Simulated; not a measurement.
# InAgTe₂: filled and empty states in two spectra

InAgTe₂ (space group I4̄2d, No. 122); a = 6.467 Å and c = 12.633 Å. Computed with r²SCAN (a plane-wave cutoff of 500 eV and 6 × 6 × 6 k-points); the density of states was taken on 10 × 10 × 10 k-points. Each shell's density of states is weighted with its atomic cross section and its angular factor (linearly polarised light, analyser at 10°) and broadened (Gaussian of 0.3 eV, Lorentzian of 0.05 eV growing by 0.03 eV per eV of depth). The inverse spectrum is the broadened density of empty states without matrix elements.

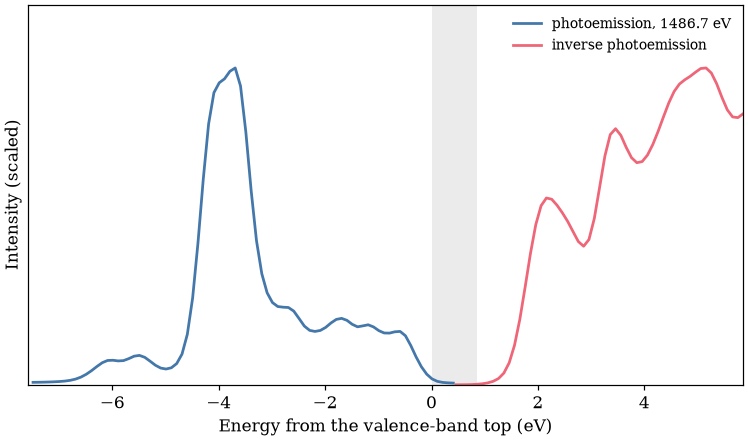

The levels leave a gap of 0.9 eV (shaded). Read at a tenth of each curve's maximum in the plot, the two spectra stand 1.9 eV apart: the photoemission edge lies 0.3 eV below the highest filled state and the inverse spectrum sets in 0.7 eV above the lowest empty state, since few states lie there. By the density of states the highest filled states are mainly Te 5p (76 %) with Ag 4d (17 %). Weighted with their cross sections, the filled states in the plot are mostly Ag 4d (71 %) with Te 5p (23 %).

r²SCAN as a rule gives too small a gap. Spin–orbit coupling is left out; with Te and In it would split and shift some states.

Cost of the run (SCF, bands and DOS, r2SCAN, InAgTe2, 8 atoms, k-mesh 6×6×6, cutoff 500 eV, dense mesh 10×10×10): 3.4 min of wall time on 4 threads of Arm Neoverse V2, shared host.
